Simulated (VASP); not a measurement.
# Bands of Al₂ZnS₄ along high-symmetry lines

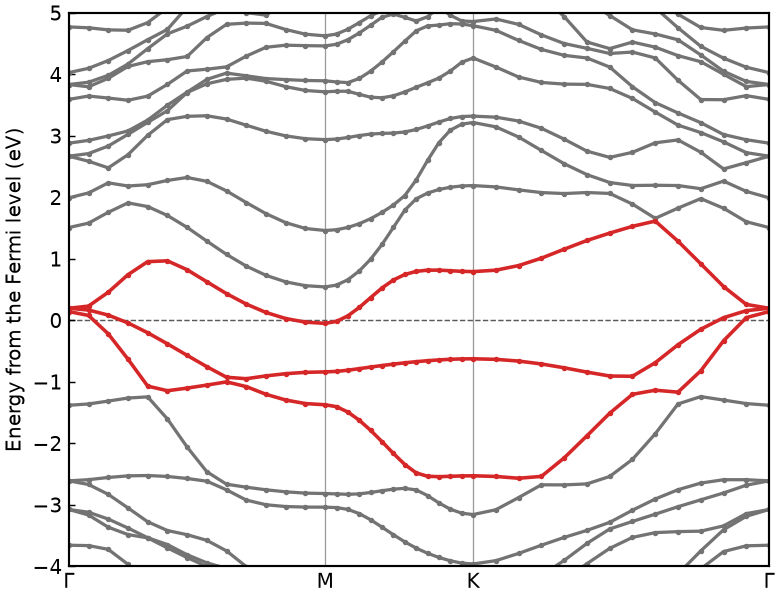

A slab with the composition Al₂ZnS₄, 8.9 Å thick, a = 3.685 Å in the plane. The bands below were calculated in VASP with the PBEsol functional (a plane-wave cutoff of 300 eV and 9 × 9 × 1 k-points). Dots are the computed points. Zero is the Fermi level.

Three bands cross the Fermi level on these lines, so there is no gap. The lowest of them runs from −2.57 eV between K and Γ (about 15 % of the way from K) to 0.14 eV at Γ. Another, higher up, runs from −0.95 eV between M and Γ (about 31 % of the way from M) to 0.20 eV at Γ.

The run (VASP, SCF, bands and DOS, PBEsol, Al2ZnS4, 7 atoms, k-mesh 9×9×1, cutoff 300 eV) took 40 s on 4 MPI ranks of Intel Xeon Platinum 8175M at 2.50GHz (Skylake/Cascade Lake), shared host.
